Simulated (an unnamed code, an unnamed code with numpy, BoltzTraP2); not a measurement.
# CsLuS2: Seebeck coefficient, 900 K against p-type doping, fitted and tested on a withheld row

System: CsLuS2, 1 Cs, 1 Lu and 2 S in the cell, space group R-3m. Cell as run: a = 8.229, b = 8.229, c = 8.229 Å, angles 27.8, 27.8, 27.8°, 4 atoms. From the study “CsLuS2: band edges, effective masses and transport”.

Method: DFT PBEsol, scalar-relativistic, plane waves, PAW (unnamed code). Settings shared by all rows: cutoff 420 eV. Semilocal functionals usually give gaps that are too small, and light masses that are too light along with them. Spin–orbit coupling is left out, which can shift and split bands of the heavier elements.

Boltzmann transport in rigid bands with a constant relaxation time, without phonon drag. Mean of the diagonal.

Results; the value marked ? is withheld:

```
p-type doping (cm⁻³)  Seebeck coefficient, 900 K (μV/K)
            1.000e17                              948.0
            1.000e18                              752.3
            3.000e18                              657.7
            1.000e19                                  ?
            3.000e19                              460.1
            1.000e20                              358.5
            3.000e20                              269.0
            1.000e21                              177.9
```

Q: Choose a law, fit it, and give the withheld Seebeck coefficient, 900 K (p-type doping = 1.000e19 cm⁻³).

**Law.** For a non-degenerate semiconductor the Seebeck coefficient moves by (k/e) ln 10 = 198 μV/K for each decade of carriers, a straight line in log10 n. Only rows with |S| over 200 μV/K (a picked bound, near the onset of degeneracy) and past any maximum of |S| are used. In symbols, S = c0 + c1 log10 n, with Seebeck coefficient, 900 K in μV/K.

**Fit.** Least squares on 6 rows: the means are 18.9052 for log10 n and 574.267 for the value; the sums about the means are Sxx = 8.62863 and Sxy = -1690.24. So c1 = Sxy/Sxx = -195.887 and c0 = 574.267 − c1 × 18.9052 = 4277.55.

```
p-type doping (cm⁻³)  log10 n  computed     fit  computed − fit
            1.000e17       17     948.0  947.47            0.53
            1.000e18       18     752.3  751.58            0.72
            3.000e18   18.477     657.7  658.15           -0.45
            3.000e19   19.477     460.1  462.26           -2.16
            1.000e20       20     358.5  359.81           -1.31
            3.000e20   20.477     269.0  266.37            2.63
```

The slope is -196 μV/K a decade, 99 % of the non-degenerate 198.

**Prediction.** At p-type doping = 1.000e19 cm⁻³, log10 n = 19, so the law predicts 555.70 μV/K. The computed value is 554.1 μV/K, 1.60 below the prediction (0.3 % of it). The row lies between fitted rows, so this is an interpolation. The miss is about equal to the rms residual of the fit, 1.54.

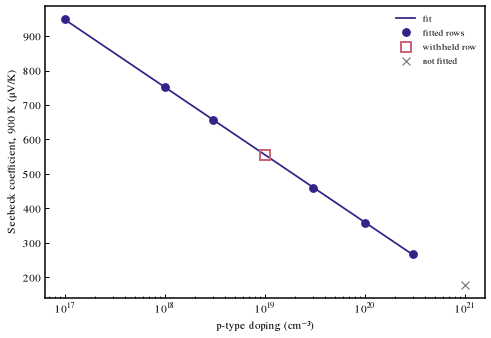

The rows, the fitted law and the withheld row.

Wall times in the study that this comes from, which may hold more runs than are used here (unnamed code, PBEsol, CsLuS2, 4 atoms, cutoff 420 eV), all on 2 threads of Intel Xeon 6975P-C (Granite Rapids), shared host:

| run | k-mesh | dense mesh | runs | wall time |
| --- | --- | --- | --- | --- |
| SCF | 6×6×6 | – | 1 | 1.9 s |
| cell relaxation | 9×9×9 | – | 2 | 14 to 22 s each |
| SCF | 9×9×9 | – | 1 | 4.2 s |
| SCF, dense-mesh levels and bands, from a saved state | 9×9×9 | 18×18×18 | 1 | 20 s |
| SCF and states at listed k-points, from a saved state | 9×9×9 | – | 1 | 8.3 s |

[Launcher and loader lines and one remark on files are left out of these logs.]

[Logs are printed without paths, hosts, clocks, repeated set-up lines and the standing remarks that a program may print on its own settings, such as how far it seeks lower states.]

[Hosts, paths, dates, database ids (printed as entryN), source tags and the programs' standing remarks are cut or masked in the printed files.]
